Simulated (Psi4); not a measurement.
**C2H6O (dimethyl ether): SVWN5/cc-pVDZ**

Aim: the vertical singlet–triplet gap of C2H6O (dimethyl ether) at SVWN5/cc-pVDZ, from 2 runs. The job is set up through a Python script.

The calculation is run with Psi4 1.11.

2 further runs of the same task are left out: 2 set aside as unsound or not needed.

**Measured values to compare with.**

NIST CCCBDB quotes, for the gas: dipole moment 1.3 D.

The runs below are set against these values where they give the same quantity.

## (1) The structure to begin with

C2H6O: 9 atoms, total charge 0, spin state singlet. SMILES: `COC`. The shape is that of a PBE0-D4/def2-TZVP optimisation.

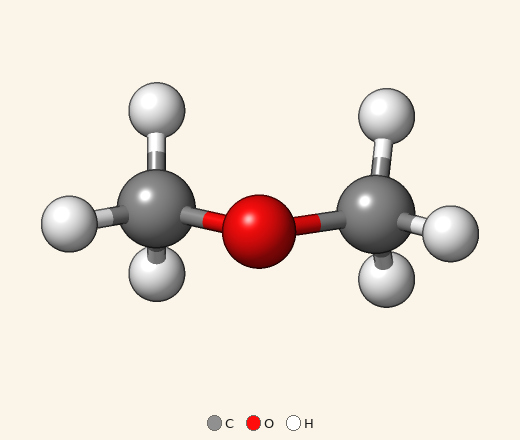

Viewed from a chosen angle; carbon grey, oxygen red, hydrogen white.

## (2) A single-point energy at SVWN5/cc-pVDZ

c2h6o.xyz reads:

```xyz
9
C2H6O
C     -0.413190     0.872670    -0.645330
O      0.563380    -0.127830    -0.595980
C      0.479050    -0.887610     0.575660
H     -1.427650     0.449000    -0.618190
H     -0.283130     1.417120    -1.580990
H     -0.312930     1.577090     0.193180
H     -0.493490    -1.394000     0.659910
H      1.266920    -1.640470     0.540090
H      0.621040    -0.265980     1.471640
```

job.py reads:

```python
import psi4

psi4.set_memory(2200000000)
psi4.set_num_threads(1)
psi4.core.set_output_file('output.dat', False)

with open('c2h6o.xyz') as f:
    atoms = ''.join(f.readlines()[2:])
m = psi4.geometry('0 1\n' + atoms + 'symmetry c1\nno_reorient\nno_com')

psi4.set_options({
    'basis': 'cc-pVDZ',
    'puream': True,
    'e_convergence': 1e-09,
    'd_convergence': 1e-08,
    'scf_type': 'pk',
    'dft_radial_points': 99,
    'dft_spherical_points': 590,
})

e = psi4.energy('scf', dft_functional={"name": "SVWN5", "x_functionals": {"LDA_X": {}}, "c_functionals": {"LDA_C_VWN": {}}}, molecule=m)
print(f'total energy {e:.8f} hartree = {e * 27.211386:.5f} eV')
```

Run with:

```
$ python job.py
```

output.dat:

```text
=> Loading Basis Set <=

    Name: CC-PVDZ
    Role: ORBITAL
    Keyword: BASIS

         ---------------------------------------------------------
                                   SCF
                              RKS Reference
                        1 Threads,   2098 MiB Core
         ---------------------------------------------------------

  ==> Geometry <==

    Molecular point group: c1
    Full point group: C1

    Geometry (in Angstrom), charge = 0, multiplicity = 1:

       Center              X                  Y                   Z               Mass
    ------------   -----------------  -----------------  -----------------  -----------------
         C           -0.413190000000     0.872670000000    -0.645330000000    12.000000000000
         O            0.563380000000    -0.127830000000    -0.595980000000    15.994914619570
         C            0.479050000000    -0.887610000000     0.575660000000    12.000000000000
         H           -1.427650000000     0.449000000000    -0.618190000000     1.007825032230
         H           -0.283130000000     1.417120000000    -1.580990000000     1.007825032230
         H           -0.312930000000     1.577090000000     0.193180000000     1.007825032230
         H           -0.493490000000    -1.394000000000     0.659910000000     1.007825032230
         H            1.266920000000    -1.640470000000     0.540090000000     1.007825032230
         H            0.621040000000    -0.265980000000     1.471640000000     1.007825032230

  Running in c1 symmetry.

  Rotational constants: A =      1.00606  B =      0.33953  C =      0.28092 [cm^-1]
  Rotational constants: A =  30160.86339  B =  10178.91714  C =   8421.71784 [MHz]
  Nuclear repulsion =   84.355496665087713

  Charge       = 0
  Multiplicity = 1
  Electrons    = 26
  Nalpha       = 13
  Nbeta        = 13

  ==> Algorithm <==

  SCF Algorithm Type is PK.
  DIIS enabled.
  MOM disabled.
  Fractional occupation disabled.
  Guess Type is SAD.
  Energy threshold   = 1.00e-09
  Density threshold  = 1.00e-08
  Integral threshold = 1.00e-12

  ==> Primary Basis <==

  Basis Set: CC-PVDZ
    Blend: CC-PVDZ
    Number of shells: 36
    Number of basis functions: 72
    Number of Cartesian functions: 75
    Spherical Harmonics?: true
    Max angular momentum: 2

  ==> DFT Potential <==

   => LibXC <=

    Version 7.1.2

   => Composite Functional: SVWN5 <=

    Slater exchange
    Vosko, Wilk & Nusair (VWN5)

    Deriv               =              1
    GGA                 =          FALSE
    Meta                =          FALSE

    Exchange Hybrid     =          FALSE
    MP2 Hybrid          =          FALSE

   => Exchange Functionals <=

    1.0000         XC_LDA_X

   => Correlation Functionals <=

    1.0000     XC_LDA_C_VWN

   => LibXC Density Thresholds  <==

    XC_LDA_C_VWN:  1.00E-15
    XC_LDA_X:  1.00E-15

   => Molecular Quadrature <=

    Radial Scheme          =       TREUTLER
    Pruning Scheme         =           NONE
    Nuclear Scheme         =       TREUTLER

    Blocking Scheme        =         OCTREE
    BS radius alpha        =              1
    Pruning alpha          =              1
    Radial Points          =             99
    Spherical Points       =            590
    Total Points           =         497277
    Total Blocks           =           3554
    Max Points             =            256
    Max Functions          =             72
    Weights Tolerance      =       1.00E-15

  ==> Integral Setup <==

  Using in-core PK algorithm.
   Calculation information:
      Number of atoms:                   9
      Number of AO shells:              36
      Number of primitives:             96
      Number of atomic orbitals:        75
      Number of basis functions:        72

      Integral cutoff                 1.00e-12
      Number of threads:                 1

  Performing in-core PK
  Using 6909012 doubles for integral storage.
  We computed 222002 shell quartets total.
  Whereas there are 222111 unique shell quartets.

  ==> DiskJK: Disk-Based J/K Matrices <==

    J tasked:                  Yes
    K tasked:                   No
    wK tasked:                  No
    Memory [MiB]:             1327
    Schwarz Cutoff:          1E-12

  Cached 100.0% of DFT collocation blocks in 0.240 [GiB].

  Minimum eigenvalue in the overlap matrix is 1.3378444393E-02.
  Reciprocal condition number of the overlap matrix is 2.5330859483E-03.
    Using symmetric orthogonalization.

  ==> Pre-Iterations <==

  SCF Guess: Superposition of Atomic Densities via on-the-fly atomic UHF (no occupation information).

   -------------------------
    Irrep   Nso     Nmo
   -------------------------
     A         72      72
   -------------------------
    Total      72      72
   -------------------------

  ==> Iterations <==

                        Total Energy        Delta E     RMS |[F,P]|

   @RKS iter SAD:  -153.30979347678121   -1.53310e+02   0.00000e+00
   @RKS iter   1:  -153.36618180968799   -5.63883e-02   1.11167e-02 ADIIS/DIIS
   @RKS iter   2:  -152.95922878747172    4.06953e-01   1.61399e-02 ADIIS/DIIS
   @RKS iter   3:  -153.69851756155074   -7.39289e-01   2.57335e-03 ADIIS/DIIS
   @RKS iter   4:  -153.70876847852944   -1.02509e-02   1.27633e-03 ADIIS/DIIS
   @RKS iter   5:  -153.71193238193788   -3.16390e-03   1.33574e-04 ADIIS/DIIS
   @RKS iter   6:  -153.71197519673677   -4.28148e-05   2.22921e-05 DIIS
   @RKS iter   7:  -153.71197656532237   -1.36859e-06   4.76031e-06 DIIS
   @RKS iter   8:  -153.71197663916163   -7.38393e-08   3.44768e-07 DIIS
   @RKS iter   9:  -153.71197663947322   -3.11587e-10   5.84994e-08 DIIS
   @RKS iter  10:  -153.71197663948197   -8.75389e-12   4.32358e-09 DIIS
  Energy and wave function converged.

  ==> Post-Iterations <==

   Electrons on quadrature grid:
      Ntotal   =   26.0000001105 ; deviation = 1.105e-07

    Orbital Energies [Eh]
    ---------------------

    Doubly Occupied:

       1A    -18.607331     2A     -9.812716     3A     -9.812700
       4A     -0.945127     5A     -0.652027     6A     -0.566290
       7A     -0.433204     8A     -0.421098     9A     -0.417972
      10A     -0.344400    11A     -0.328278    12A     -0.268494
      13A     -0.204267

    Virtual:

      14A      0.035842    15A      0.083838    16A      0.091589
      17A      0.095242    18A      0.099829    19A      0.125201
      20A      0.134570    21A      0.193283    22A      0.371280
      23A      0.408894    24A      0.416976    25A      0.429709
      26A      0.443066    27A      0.562434    28A      0.565899
      29A      0.589370    30A      0.590505    31A      0.611092
      32A      0.616832    33A      0.665272    34A      0.799028
      35A      0.813187    36A      0.842499    37A      0.885704
      38A      0.948037    39A      1.104994    40A      1.132310
      41A      1.221376    42A      1.283616    43A      1.343857
      44A      1.354648    45A      1.463005    46A      1.502023
      47A      1.537531    48A      1.550889    49A      1.567930
      50A      1.605194    51A      1.622210    52A      1.632866
      53A      1.641159    54A      1.725366    55A      1.824805
      56A      1.890061    57A      1.952404    58A      1.985605
      59A      2.059414    60A      2.076307    61A      2.098666
      62A      2.320081    63A      2.332385    64A      2.347016
      65A      2.354234    66A      2.362615    67A      2.413312
      68A      2.875387    69A      2.923982    70A      2.990522
      71A      3.146518    72A      3.213411

    Final Occupation by Irrep:
              A
    DOCC [    13 ]
    NA   [    13 ]
    NB   [    13 ]

  @RKS Final Energy:  -153.71197663948197

   => Energetics <=

    Nuclear Repulsion Energy =             84.3554966650877134
    One-Electron Energy =                -376.5993625843199197
    Two-Electron Energy =                 158.8695306785267860
    DFT Exchange-Correlation Energy =     -20.3376413987765403
    Empirical Dispersion Energy =           0.0000000000000000
    VV10 Nonlocal Energy =                  0.0000000000000000
    Total Energy =                       -153.7119766394819749

Computation Completed

Properties will be evaluated at   0.000000,   0.000000,   0.000000 [a0]

Properties computed using the SCF density matrix

 Multipole Moments:

 ------------------------------------------------------------------------------------
     Multipole            Electronic (a.u.)      Nuclear  (a.u.)        Total (a.u.)
 ------------------------------------------------------------------------------------

 L = 1.  Multiply by 2.5417464519 to convert [e a0] to [Debye]
 Dipole X            :         -8.3577286            8.0747241           -0.2830045
 Dipole Y            :          1.8963371           -1.8321273            0.0642098
 Dipole Z            :          8.8413465           -8.5419778            0.2993686
 Magnitude           :                                                    0.4169365

 ------------------------------------------------------------------------------------

	total time  =         19 seconds =       0.32 minutes
```

Standard output:

```text
total energy -153.71197664 hartree = -4182.71593 eV
```

Run time: 23 s. Hardware: 1 thread of Intel Xeon at 2.50GHz (Skylake/Cascade Lake), shared host; peak memory 0.55 GiB.

(Part 1 of 2 ends here.)
